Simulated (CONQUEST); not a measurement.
# Band-structure run of TiO

System: TiO (12 atoms in the cell).
Method: Kohn-Sham DFT of a periodic cell, PBE, PseudoDojo NC PBE, no spin polarisation (CONQUEST 1.3).

The structure derives from a Materials Project entry. It belongs to a series of runs on one base structure; here: atoms moved at random by about 0.05 A.

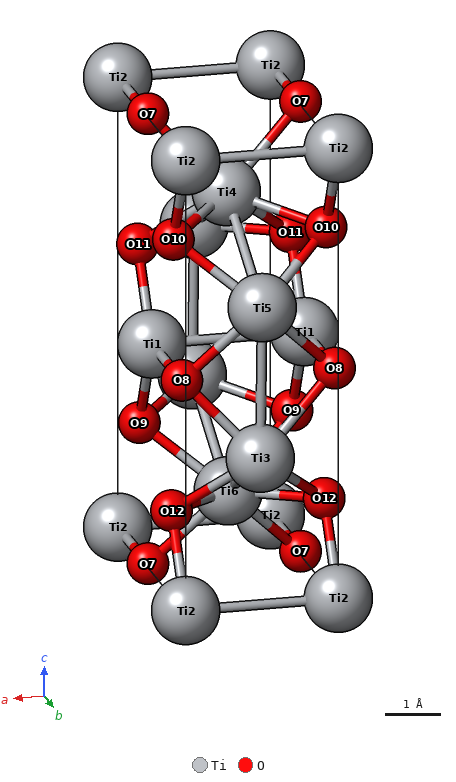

The structure as given in the input (ball-and-stick view of the cell of the calculation, seen at an oblique angle; atoms are numbered from 1 in the order of the input).

Input
```
IO.Title TiO
IO.Coordinates coords.dat
IO.FractionalAtomicCoords F
IO.Iprint 2
IO.Iprint_init 1
General.NumberOfSpecies 2
General.PseudopotentialType hamann
AtomMove.TypeOfRun static
AtomMove.FullStress T
Grid.GridCutoff 100
DM.SolutionMethod diagon
Diag.MPMesh F
Diag.kT 0.00367493
minE.SCTolerance 1e-6
SC.MaxIters 100
minE.SelfConsistent F
General.LoadRho T
Diag.KspaceLines T
Diag.NumKptLines 12
Diag.NumKpts 8
IO.writeDOS T
%block ChemicalSpeciesLabel
1 47.880 Ti
2 16.000 O
%endblock
%block Diag.KpointLines
0.000000 0.000000 0.000000
0.500000 0.000000 0.000000
0.500000 0.000000 0.000000
0.500000 0.500000 0.000000
0.500000 0.500000 0.000000
0.000000 0.500000 0.000000
0.000000 0.500000 0.000000
0.000000 0.000000 0.000000
0.000000 0.000000 0.000000
0.000000 0.000000 0.500000
0.000000 0.000000 0.500000
0.500000 0.000000 0.500000
0.500000 0.000000 0.500000
0.500000 0.500000 0.500000
0.500000 0.500000 0.500000
0.000000 0.500000 0.500000
0.000000 0.500000 0.500000
0.000000 0.000000 0.500000
0.000000 0.500000 0.000000
0.000000 0.500000 0.500000
0.500000 0.000000 0.500000
0.500000 0.000000 0.000000
0.500000 0.500000 0.000000
0.500000 0.500000 0.500000
%endblock
```

Hardware: 1 thread of Intel Xeon (Granite Rapids), 16 GiB of memory available, shared host.

Launch command:
```bash
Conquest (self-consistent run, then this one in the same folder)
```

Output
```
Simulation cell dimensions:     5.4298 a0 x     9.4280 a0 x    16.3298 a0

      Atomic coordinates (a0)
         Atom         X         Y         Z  Species
            1    5.4123    4.6505    8.2624        1
            2    5.4123    9.3645    0.0975        1
            3    2.7892    0.0566    5.4511        1
            4    2.7892    4.7706   13.6160        1
            5    2.7091    0.0133   10.8970        1
            6    2.7091    4.7273    2.7321        1
            7    5.3076    3.7196   16.3101        2
            8    5.3076    8.4336    8.1452        2
            9    5.4057    2.9201    4.8519        2
           10    5.4057    7.6341   13.0168        2
           11    5.4242    2.7334   11.2766        2
           12    5.4242    7.4474    3.1117        2
    Using
        This calculation includes non-local pseudopotentials,
         with a maximum core radius of      8.22691935

    Job title: TiO
    Job to be run: static calculation

    Ground state search:
      Support functions represented with PAO basis
      1:1 PAO to SF mapping
      Non-spin-polarised electrons
      Solving for the K matrix using diagonalisation
      Using Fermi-Dirac smearing

    Integration grid size:     32 x   48 x   80

    Integration grid spacing:  0.170 a0 x 0.196 a0 x 0.204 a0

    Number of species:  2
    --------------------------------------------------------
    |   #  mass (au)  Charge (e)  SF Rad (a0)  NSF  Label  |
    --------------------------------------------------------
    |   1     47.880      12.000        8.573   13  Ti     |
    |   2     16.000       6.000        5.307    9  O      |
    --------------------------------------------------------

    The functional used will be GGA PBE96

           radial cut-off to be used is taken to be max PAO cut-off radius for this species:    8.226919

           greatest ang. mom. for making density from PAOs:  2

           radial cut-off to be used is taken to be max PAO cut-off radius for this species:    4.914330

           greatest ang. mom. for making density from PAOs:  2
    Minimum blocs/proc is     1920. Maximum blocs/proc is     1920
    set_atom_dens: In set_atomic_density, electrons :     108.000000000000
 matrix_size & matrix_size_padH =          132         132

    Screened ion int: energy:    -350.360490999024 Ha

          Harris-Foulkes Energy            :      -455.854170538186793 Ha
          GroundState Energy (E-(1/2)TS)   :      -455.855896901816891 Ha
          Free Energy (E-TS)               :      -455.857623265446989 Ha
          DFT Total Energy                 :      -455.862426847425354 Ha
          Total number of electrons        :       108.000006001962788
      | Number of electrons      =       108.000006
      |* band energy as 2Tr[K.H] =      -113.549843060839308 Ha
      |  screened ion-ion energy =      -350.360490999023682 Ha
      |  Ha correction           =        -1.286271731186321 Ha
      |  XC correction           =         9.342435252862444 Ha
      | GS Energy as E-(1/2)TS   =      -455.855896901816891 Ha
      | Free Energy as E-TS      =      -455.857623265446989 Ha
      |* Harris-Foulkes energy   =      -455.854170538186793 Ha
      |* DFT total energy        =      -455.862426847425354 Ha
      |  estimated accuracy      =         0.008256309238561 Ha
    get_E_and_F: Change in energy during last step of electronic optimisation:  0.00000E+00

    BIBLIOGRAPHY: Please consider citing the following references in the conquest.bib file

    CONQUEST:         Bowler2002pt, Miyazaki2004, Nakata2020
    Basis:            Bowler2019
    DM:               Bowler:2006xr
    Pseudopotentials: Hamann2013, Bowler2019
    XC functional:    Perdew1996
```

File coords.dat
```
    5.4297754718     0.0000000000     0.0000000000
    0.0000000000     9.4280095008     0.0000000000
    0.0000000000     0.0000000000    16.3297914705
12
  5.4123133139   4.6505448184   8.2624009201 1 T T T
  5.4123133139   9.3645495688   0.0975051849 1 T T T
  2.7891507750   0.0565774850   5.4510640206 1 T T T
  2.7891507750   4.7705822354  13.6159597558 1 T T T
  2.7090507273   0.0132982074  10.8970086515 1 T T T
  2.7090507273   4.7273029578   2.7321129162 1 T T T
  5.3075620855   3.7196231603  16.3101140718 2 T T T
  5.3075620855   8.4336279107   8.1452183365 2 T T T
  5.4056726985   2.9200713866   4.8519239715 2 T T T
  5.4056726985   7.6340761370  13.0168197068 2 T T T
  5.4242425306   2.7334156545  11.2765538298 2 T T T
  5.4242425306   7.4474204049   3.1116580945 2 T T T
```

Key numbers

| quantity | value |
| --- | --- |
| outcome | converged |
| space group (tolerance 0.01 Å) | P1 (1) |
| electrons treated | 108 |
| Fermi energy of the self-consistent step | −5.866 eV |
| gap on the band path | 0.00 eV |
| wall time | 24 s |
| peak memory | 0.82 GiB |

Remarks

Points of doubt noted for this run: small atomic basis.
